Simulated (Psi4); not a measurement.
**HSE06/def2-TZVPP run of CH3Cl (chloromethane)**

Aim: the vertical ionisation energy of CH3Cl (chloromethane) at HSE06/def2-TZVPP, from 2 runs. 

The calculation is run with Psi4 1.11.

2 further runs of the same task are left out: 2 set aside as unsound or not needed.

**The experiment to reproduce.**

NIST CCCBDB quotes, for the gas: vertical ionisation energy 11.29 eV; dipole moment 1.87 D.

The results are compared with them further down.

## Step 1: The system as given

CH3Cl: 5 atoms, total charge 0, spin state singlet. SMILES: `CCl`. The shape is that of a PBE0-D4/def2-TZVP optimisation.

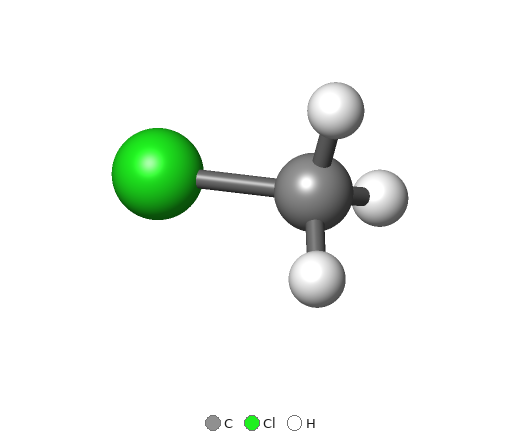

Viewed from a chosen angle; carbon grey, chlorine green, hydrogen white.

## Step 2: The energy at HSE06/def2-TZVPP

input.inp reads:

```
memory 1.6 GB

molecule {
  C     -0.120900     0.010000     0.051300
  Cl     1.469400    -0.290800    -0.672500
  H     -0.284800    -0.715400     0.844700
  H     -0.880000    -0.097100    -0.720100
  H     -0.133800     1.019700     0.455100
  units angstrom
  symmetry c1
}

set {
  puream true
  e_convergence 1e-09
  d_convergence 1e-08
  scf_type pk
  dft_radial_points 99
  dft_spherical_points 590
}

E, wfn = energy("hse06/def2-TZVPP", return_wfn=True)
oeprop(wfn, "QUADRUPOLE", "DIPOLE", "MAYER_INDICES")
```

The run is started by

```console
$ psi4 -i input.inp -o input.out -n 1
```

input.out:

```text
[...]
  Running in c1 symmetry.
[...]
  Nuclear repulsion =   51.538287153676670
[...]
  Multiplicity = 1
[...]
  Nalpha       = 13
  Nbeta        = 13
[...]
    Number of basis functions: 115
[...]
   @RKS iter   1:  -499.79147569744589   -1.58648e-01   5.25525e-03 ADIIS/DIIS
[...]
   @RKS iter  10:  -499.95771193509506   -2.78533e-12   2.11650e-09 DIIS
[...]
    Orbital Energies [Eh]
    ---------------------
    Doubly Occupied:
       1A   -101.683786     2A    -10.262457     3A     -9.502042
       4A     -7.234631     5A     -7.225825     6A     -7.225825
       7A     -0.860679     8A     -0.680496     9A     -0.449660
      10A     -0.449636    11A     -0.413681    12A     -0.294539
      13A     -0.294534
[...]
  @RKS Final Energy:  -499.95771193509506
   => Energetics <=
    Nuclear Repulsion Energy =             51.5382871536766700
    One-Electron Energy =                -790.8677527529511053
    Two-Electron Energy =                 265.9378553693195499
    DFT Exchange-Correlation Energy =     -26.5661017051402517
    Empirical Dispersion Energy =           0.0000000000000000
    VV10 Nonlocal Energy =                  0.0000000000000000
    Total Energy =                       -499.9577119350950625
[...]
 Multipole Moments:
 ------------------------------------------------------------------------------------
     Multipole            Electronic (a.u.)      Nuclear  (a.u.)        Total (a.u.)
 ------------------------------------------------------------------------------------
 L = 1.  Multiply by 2.5417464519 to convert [e a0] to [Debye]
 Dipole X            :          3.7376310           -4.4075765           -0.6699455
 Dipole Y            :         -0.7071033            0.8338383            0.1267350
 Dipole Z            :         -1.7009877            2.0058950            0.3049073
 Magnitude           :                                                    0.7468983
 L = 2.  Multiply by 1.3450342976 to convert [e a0^2] to [Debye ang]
 Quadrupole XX       :        -76.3302542           62.8780087          -13.4522456
 Quadrupole XY       :         10.5817949          -10.8179676           -0.2361727
[...]
```

Wall time 43 s (1 thread of Intel Xeon Platinum 8259CL at 2.50GHz (Skylake/Cascade Lake), shared host); peak memory 0.84 GiB.

## Step 3: The doublet cation at the same level

input.json reads:

```json
{
  "schema_name": "qcschema_input",
  "schema_version": 1,
  "molecule": {
    "schema_name": "qcschema_molecule",
    "schema_version": 2,
    "symbols": ["C", "Cl", "H", "H", "H"],
    "geometry": [-0.22846789, 0.01889726, 0.09694295, 2.77676357, -0.54953236, -1.27084082, -0.538194, -1.35191007, 1.59625166, -1.66295899, -0.18349241, -1.36079178, -0.25284536, 1.92695373, 0.86001436],
    "molecular_charge": 1,
    "molecular_multiplicity": 2,
    "fix_symmetry": "c1",
    "fix_com": true,
    "fix_orientation": true
  },
  "driver": "energy",
  "model": {
    "method": "hse06",
    "basis": "def2-TZVPP"
  },
  "keywords": {
    "reference": "uks",
    "puream": true,
    "e_convergence": 1e-09,
    "d_convergence": 1e-08,
    "scf_type": "pk",
    "dft_radial_points": 99,
    "dft_spherical_points": 590,
    "maxiter": 100,
    "scf_properties": ["DIPOLE", "QUADRUPOLE", "WIBERG_LOWDIN_INDICES"]
  }
}
```

The run is started by

```console
$ psi4 --qcschema input.json -n 1 --memory 1600MB
```

stdout:

```text
[...]
  Running in c1 symmetry.
[...]
  Nuclear repulsion =   51.538287124093046
[...]
  Multiplicity = 2
[...]
  Nalpha       = 13
  Nbeta        = 12
[...]
    Number of basis functions: 115
[...]
   @UKS iter   1:  -499.36124186327038    2.71588e-01   5.28904e-03 ADIIS/DIIS
[...]
   @UKS iter  52:  -499.54593813867126   -8.81812e-10   9.69070e-09 DIIS
[...]
   @S^2 Observed:                7.543904182E-01
[...]
    Orbital Energies [Eh]
    ---------------------
    Alpha Occupied:
       1A   -102.081506     2A    -10.537118     3A     -9.892972
       4A     -7.633588     5A     -7.620232     6A     -7.611530
       7A     -1.212809     8A     -0.974059     9A     -0.753385
      10A     -0.729422    11A     -0.722957    12A     -0.654872
      13A     -0.615260
    Alpha Virtual:
      14A     -0.268998    15A     -0.161074    16A     -0.123500
      17A     -0.115551    18A     -0.063868    19A     -0.027531
      20A     -0.019241    21A      0.033196    22A      0.034943
      23A      0.050069    24A      0.082254    25A      0.096518
[...]
  @UKS Final Energy:  -499.54593813867126
   => Energetics <=
    Nuclear Repulsion Energy =             51.5382871240930456
    One-Electron Energy =                -782.1539306848407023
    Two-Electron Energy =                 257.3570255355461995
    DFT Exchange-Correlation Energy =     -26.2873201134697680
    Empirical Dispersion Energy =           0.0000000000000000
    VV10 Nonlocal Energy =                  0.0000000000000000
    Total Energy =                       -499.5459381386712607
[...]
 Multipole Moments:
 ------------------------------------------------------------------------------------
     Multipole            Electronic (a.u.)      Nuclear  (a.u.)        Total (a.u.)
 ------------------------------------------------------------------------------------
 L = 1.  Multiply by 2.5417464519 to convert [e a0] to [Debye]
 Dipole X            :        -42.3179546           43.3801750            1.0622204
 Dipole Y            :          8.6464054           -8.8371153           -0.1907099
 Dipole Z            :         19.4041615          -19.9271620           -0.5230005
 Magnitude           :                                                    1.1992548
 L = 2.  Multiply by 1.3450342976 to convert [e a0^2] to [Debye ang]
 Quadrupole XX       :       -141.8422085          134.5092723           -7.3329362
 Quadrupole XY       :         24.7658957          -25.4210600           -0.6551644
[...]
```

The result, in JSON:

```text
{
 "driver": "energy",
 "model": {
  "method": "hse06",
  "basis": "def2-TZVPP"
 },
 "success": true,
 "return_result": -499.54593813867126,
 "properties": {
  "calcinfo_nbasis": 115,
  "calcinfo_nmo": 115,
  "calcinfo_nalpha": 13,
  "calcinfo_nbeta": 12,
  "calcinfo_natom": 5,
  "nuclear_repulsion_energy": 51.538287124093046,
  "return_energy": -499.54593813867126,
  "scf_one_electron_energy": -782.1539306848407,
  "scf_two_electron_energy": 257.3570255355462,
  "scf_xc_energy": -26.287320113469768,
  "scf_dipole_moment": [1.0622204459352602, -0.19070986834635306, -0.523000473078195],
  "scf_total_energy": -499.54593813867126,
  "scf_iterations": 52
 }
}
```

Run time: 3.8 min. Hardware: 1 thread of Intel Xeon Platinum 8259CL at 2.50GHz (Skylake/Cascade Lake), shared host; peak memory 0.85 GiB.

## Step 4: Outcome

Level: HSE06/def2-TZVPP.

```
                                          quantity          value
                       singlet CH3Cl: total energy  -499.95771 Eh
                      singlet CH3Cl: dipole moment         1.90 D
                        singlet CH3Cl: HOMO energy       -8.01 eV
                        singlet CH3Cl: LUMO energy        0.45 eV
                      singlet CH3Cl: HOMO–LUMO gap        8.47 eV
                      doublet cation: total energy  -499.54594 Eh
doublet cation: HOMO energy (highest over α and β)      -16.42 eV
 doublet cation: LUMO energy (lowest over α and β)      -14.34 eV
                              doublet cation: ⟨S²⟩          0.754
vertical ionisation energy (to the doublet cation)      11.205 eV
```

**Reading.** The vertical ionisation energy comes to 11.20 eV (1081 kJ/mol). −ε(HOMO) before ionisation, 8.01 eV, is 3.19 eV below this ionisation energy. The measured vertical value is 11.29 eV (NIST CCCBDB): this level is 0.09 eV (0.8 %) too low. At HSE06/def2-TZVPP: The measured dipole moment is 1.87 D (NIST CCCBDB); the computed value is 0.03 D (1.5 %) too high.
